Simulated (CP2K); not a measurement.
# C2H7N (dimethylamine) at B3LYP/6-31G(d) (spherical functions)

What is the vertical singlet–triplet gap of C2H7N (dimethylamine) at B3LYP/6-31G* (spherical functions)? 

The results are computed with CP2K 2026.2.

1 further run of the same task is left out (set aside as unsound or not needed).

**The experiment to reproduce.**

NIST CCCBDB quotes, for the gas: dipole moment 1.03 D.

The runs below are set against these values where they give the same quantity.

### Step 1. The molecule

C2H7N: 10 atoms, total charge 0, spin state singlet. As SMILES, `CNC`. The coordinates come from a PBE0-D4/def2-TZVP relaxation.

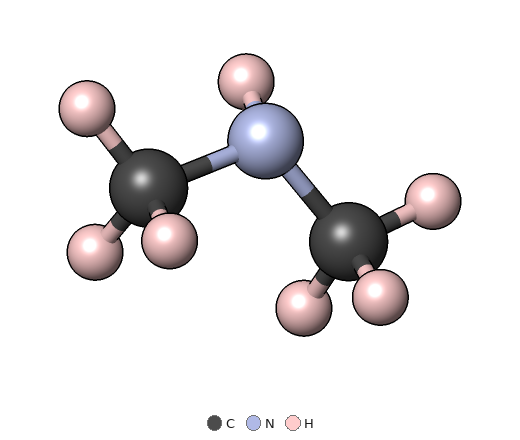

Viewed from a chosen angle; carbon dark grey, nitrogen light blue, hydrogen pink.

### Step 2. The energy at B3LYP/6-31G(d) (spherical functions)

File molecule.xyz:

```xyz
10

C     -0.856700     0.407300    -0.748800
N     -0.459900    -0.174400     0.512500
C      0.945800    -0.503900     0.558500
H     -1.910600     0.690500    -0.714000
H     -0.740700    -0.334800    -1.544500
H     -0.268400     1.295100    -1.038900
H     -0.689100     0.456900     1.268600
H      1.158300    -1.294800    -0.167100
H      1.207400    -0.885700     1.547500
H      1.613700     0.343700     0.326200
```

File mol.inp:

```
&GLOBAL
    PROJECT_NAME mol
    RUN_TYPE ENERGY
    PRINT_LEVEL MEDIUM
&END GLOBAL

&FORCE_EVAL
    METHOD QS
    &DFT
        BASIS_SET_FILE_NAME ./6_31gs.basis
        POTENTIAL_FILE_NAME POTENTIAL
        &QS
            METHOD GAPW
            EPS_DEFAULT 1.0E-10
        &END QS
        &MGRID
            CUTOFF 280
            REL_CUTOFF 50
            NGRIDS 4
        &END MGRID
        &POISSON
            PERIODIC NONE
            POISSON_SOLVER MULTIPOLE
        &END POISSON
        # SCF settings
        &SCF
            SCF_GUESS ATOMIC
            EPS_SCF 1.0E-07
            MAX_SCF 150
            ADDED_MOS 10
            &DIAGONALIZATION
                ALGORITHM STANDARD
            &END DIAGONALIZATION
            &MIXING
                METHOD DIRECT_P_MIXING
                ALPHA 0.4
            &END MIXING
        &END SCF
        # exchange and correlation
        &XC
            &XC_FUNCTIONAL
                &HYB_GGA_XC_B3LYP
                &END HYB_GGA_XC_B3LYP
            &END XC_FUNCTIONAL
            &HF
                FRACTION 0.2
                &SCREENING
                    EPS_SCHWARZ 1.0E-10
                &END SCREENING
                &MEMORY
                    MAX_MEMORY 1050
                &END MEMORY
            &END HF
        &END XC
        &PRINT
            &MOMENTS
                PERIODIC F
                REFERENCE COM
                MAX_MOMENT 1
            &END MOMENTS
            &MO ON
                ENERGIES T
                OCCUPATION_NUMBERS T
                NDIGITS 6
                &EACH
                    QS_SCF 0
                &END EACH
                ADD_LAST NUMERIC
            &END MO
            &LOWDIN ON
            &END LOWDIN
            &HIRSHFELD OFF
            &END HIRSHFELD
        &END PRINT
    &END DFT
    &SUBSYS
        &CELL
            ABC 10.5 9.6 10.1
            PERIODIC NONE
        &END CELL
        &TOPOLOGY
            COORD_FILE_NAME molecule.xyz
            COORD_FILE_FORMAT XYZ
            &CENTER_COORDINATES
            &END CENTER_COORDINATES
        &END TOPOLOGY
        &KIND C
            BASIS_SET 6-31Gs
            POTENTIAL ALL
            LEBEDEV_GRID 194
            RADIAL_GRID 100
        &END KIND
        &KIND N
            BASIS_SET 6-31Gs
            POTENTIAL ALL
            LEBEDEV_GRID 194
            RADIAL_GRID 100
        &END KIND
        &KIND H
            BASIS_SET 6-31Gs
            POTENTIAL ALL
            LEBEDEV_GRID 194
            RADIAL_GRID 100
        &END KIND
    &END SUBSYS
&END FORCE_EVAL
```

The run is started by

```bash
$ OMP_NUM_THREADS=1 cp2k.psmp -i mol.inp -o mol.out
```

Standard output:

```text
CP2K| version string:                                       CP2K version 2026.2
 CP2K| Input file name                                                   mol.inp

 GLOBAL| Basis set file name                                      ./6_31gs.basis
 GLOBAL| Potential file name                                           POTENTIAL
 GLOBAL| Coordinate file name                                       molecule.xyz
 GLOBAL| Method name                                                        CP2K
 GLOBAL| Project name                                                        mol
 GLOBAL| Run type                                                         ENERGY
 GLOBAL| FFT library                                                       FFTW3
 GLOBAL| Diagonalization library                                       ScaLAPACK
 GLOBAL| Global print level                                               MEDIUM
 GLOBAL| Total number of message passing processes                             1
 GLOBAL| Number of threads for this process                                    1
 GLOBAL| CPU model name                                                  UNKNOWN

 CELL| Volume [angstrom^3]:                                          1018.080000
 CELL| Vector a [angstrom]:      10.500     0.000     0.000   |a| =    10.500000
 CELL| Vector b [angstrom]:       0.000     9.600     0.000   |b| =     9.600000
 CELL| Vector c [angstrom]:       0.000     0.000    10.100   |c| =    10.100000
 CELL| Angle (b,c), alpha [degree]:                                    90.000000
 CELL| Angle (a,c), beta  [degree]:                                    90.000000
 CELL| Angle (a,b), gamma [degree]:                                    90.000000
 CELL| Numerically orthorhombic:                                             YES
 CELL| Periodicity                                                          NONE

 GENERATE|  Preliminary Number of Bonds generated:                             0
 GENERATE|  Achieved consistency in connectivity generation.

 PW_GRID| Information for grid number                                          1
 PW_GRID| Cutoff [a.u.]                                                     28.9
 PW_GRID| spherical cutoff:                                                   NO
 PW_GRID|   Bounds   1              0      49                Points:          50
 PW_GRID|   Bounds   2              0      49                Points:          50
 PW_GRID|   Bounds   3              0      49                Points:          50
 PW_GRID| Volume element (a.u.^3)  0.5496E-01     Volume (a.u.^3)      6870.3445
 PW_GRID| Grid span                                                    HALFSPACE

 DFT| Spin restricted Kohn-Sham (RKS) calculation                            RKS
 DFT| Multiplicity                                                             1
 DFT| Number of spin states                                                    1
 DFT| Charge                                                                   0
 DFT| Self-interaction correction (SIC)                                       NO
 DFT| Cutoffs: density                                              1.000000E-10
 DFT|          gradient                                             1.000000E-10
 DFT|          tau                                                  1.000000E-10
 DFT|          cutoff_smoothing_range                               0.000000E+00
 DFT| XC density smoothing                                                  NONE
 DFT| XC derivatives                                                          PW

 FUNCTIONAL| HYB_GGA_XC_B3LYP:
 FUNCTIONAL| {scale=1.000, spin-unpolarized}

[... 215 lines left out ...]
  Step     Update method      Time    Convergence         Total energy    Change
[... 1 line left out ...]
  Decoupling Energy:                                              -0.0000002464
[... 2 lines left out ...]
  Decoupling Energy:                                               0.0000281352
[... 1 line left out ...]
  Decoupling Energy:                                               0.0000403231
[... 1 line left out ...]
  Decoupling Energy:                                               0.0000451823
[... 1 line left out ...]
  Decoupling Energy:                                               0.0000472642
[... 1 line left out ...]
  Decoupling Energy:                                               0.0000482103
     6 DIIS/Diag.  0.18E-02    1.4     0.04173077      -135.1828493423  1.73E-02
  Decoupling Energy:                                               0.0000491253
     7 DIIS/Diag.  0.22E-03    1.4     0.00023422      -135.1591778877  2.37E-02
  Decoupling Energy:                                               0.0000489853
     8 DIIS/Diag.  0.11E-03    1.4     0.00004570      -135.1591779812 -9.35E-08
  Decoupling Energy:                                               0.0000490325
     9 DIIS/Diag.  0.38E-04    1.4     0.00002552      -135.1591779945 -1.32E-08
  Decoupling Energy:                                               0.0000490458
    10 DIIS/Diag.  0.17E-04    1.4     0.00001689      -135.1591779957 -1.26E-09
  Decoupling Energy:                                               0.0000490376
    11 DIIS/Diag.  0.20E-05    1.5     0.00000151      -135.1591779966 -8.09E-10
  Decoupling Energy:                                               0.0000490369
    12 DIIS/Diag.  0.17E-05    1.4     0.00000071      -135.1591779966 -2.98E-12
  Decoupling Energy:                                               0.0000490363
    13 DIIS/Diag.  0.65E-06    1.5     0.00000024      -135.1591779966 -9.38E-13
  Decoupling Energy:                                               0.0000490366
    14 DIIS/Diag.  0.64E-07    1.5     0.00000001      -135.1591779966 -1.14E-13

  *** SCF run converged in    14 steps ***

  Electronic density on regular grids:        -20.4215743936        5.5784256064
  Core density on regular grids:               26.0000000000        0.0000000000
  Hard and soft densities (Lebedev):          -45.5683262560      -39.9899009470
  Total Rho_soft + Rho1_hard - Rho1_soft      -25.9999997026
  Total charge density (r-space):               0.0000002974
  Total Rho_soft + Rho0_soft (g-space):        -0.0000053836

  Overlap energy of the core charge distribution:               0.00000472389816
  Self energy of the core charge distribution:               -115.89838769337275
  Core Hamiltonian energy:                                    -18.19659227768737
  Hartree energy:                                              43.81294031655918
  Exchange-correlation energy:                                 -7.30813143580649
  Hartree-Fock Exchange energy:                                -3.89844888403027

  GAPW| Exc from hard and soft atomic rho1:                    -9.22103871455696
  GAPW| local Eh = 1 center integrals:                        -24.44952403155925

  Total energy:                                              -135.15917799655574

 MO| EIGENVALUES AND OCCUPATION NUMBERS
 MO|
 MO|  Index      Eigenvalue [a.u.]        Eigenvalue [eV]             Occupation
 MO|      1             -14.304996            -389.258742               2.000000
 MO|      2             -10.187592            -277.218466               2.000000
 MO|      3             -10.187504            -277.216071               2.000000
[... 19 lines of this table left out ...]
 MO|     23               0.525318              14.294628               0.000000
 MO| Sum:                                                              26.000000
 MO| E(Fermi):           -0.213019 a.u.         -5.796552 eV
 MO| Band gap:            0.301818 a.u.          8.212899 eV

 !-----------------------------------------------------------------------------!
                     Mulliken Population Analysis

 #  Atom  Element  Kind  Atomic population                           Net charge
       1     C        1          6.299787                             -0.299787
       2     N        2          7.513225                             -0.513225
       3     C        1          6.299727                             -0.299727
[... 6 lines of this table left out ...]
      10     H        3          0.885558                              0.114442
 # Total charge                             26.000000                  0.000000

 !-----------------------------------------------------------------------------!

 LOWDIN POPULATION ANALYSIS

 #  Atom  Element  Kind  Atomic population                           Net charge
       1     C        1          6.289108                             -0.289108
       2     N        2          7.322336                             -0.322336
       3     C        1          6.289073                             -0.289073
[... 6 lines of this table left out ...]
      10     H        3          0.907100                              0.092900
 # Total charge                             26.000000                  0.000000

 ELECTRIC/MAGNETIC MOMENTS
  Reference Point [Bohr]              9.99209664      8.93082385      9.73175617
  Charges
    Electronic=    -26.00000000    Core=    26.00000000    Total=     0.00000000
  Dipoles are based on the traditional operator.
  Dipole moment [Debye]
    X=  0.3707009E+00 Y=  0.9046752E+00 Z=  0.1165785E+00  Total=      0.9846049

 ENERGY| Total FORCE_EVAL ( QS ) energy [hartree]           -135.159177996555741

 MEMORY| Estimated peak process memory [MiB]                                 595

 -------------------------------------------------------------------------------
 ----                             MULTIGRID INFO                            ----
 -------------------------------------------------------------------------------
 count for grid        1:           4478          cutoff [a.u.]          140.00
 count for grid        2:            733          cutoff [a.u.]           46.67
 count for grid        3:            171          cutoff [a.u.]           15.56
 count for grid        4:             12          cutoff [a.u.]            5.19
 total gridlevel count  :           5394

 -------------------------------------------------------------------------------
 -                                                                             -
 -                                T I M I N G                                  -
 -                                                                             -
 -------------------------------------------------------------------------------
 SUBROUTINE                       CALLS  ASD         SELF TIME        TOTAL TIME
                                MAXIMUM       AVERAGE  MAXIMUM  AVERAGE  MAXIMUM
 CP2K                                 1  1.0    0.017    0.017   21.323   21.323
 qs_energies                          1  2.0    0.000    0.000   21.001   21.001
 scf_env_do_scf                       1  3.0    0.000    0.000   20.830   20.830
 scf_env_do_scf_inner_loop           14  4.0    0.001    0.001   20.830   20.830
 qs_ks_update_qs_env                 14  5.0    0.000    0.000   19.317   19.317
 rebuild_ks_matrix                   14  6.0    0.000    0.000   19.316   19.316
 qs_ks_build_kohn_sham_matrix        14  7.0    0.002    0.002   19.316   19.316
 qs_vxc_create                       14  8.0    0.000    0.000   10.290   10.290
 xc_vxc_pw_create                    14  9.0    0.083    0.083   10.289   10.289
 xc_functional_eval                 294 10.0    0.002    0.002    9.035    9.035
 libxc_lda_eval                     294 11.0    9.028    9.028    9.033    9.033
 xc_rho_set_and_dset_create          14 10.0    0.057    0.057    7.514    7.514
 fft_wrap_pw1pw2                    257 10.3    0.005    0.005    6.671    6.671
 fft_wrap_pw1pw2_140                170 11.7    0.047    0.047    6.455    6.455
 calculate_vxc_atom                  14  8.0    0.274    0.274    4.531    4.531
 -------------------------------------------------------------------------------

 -------------------------------------------------------------------------------
```

It took 22 s on 1 thread of Arm Neoverse V1, shared host; peak memory 0.58 GiB.

[end of part 1 of 2]
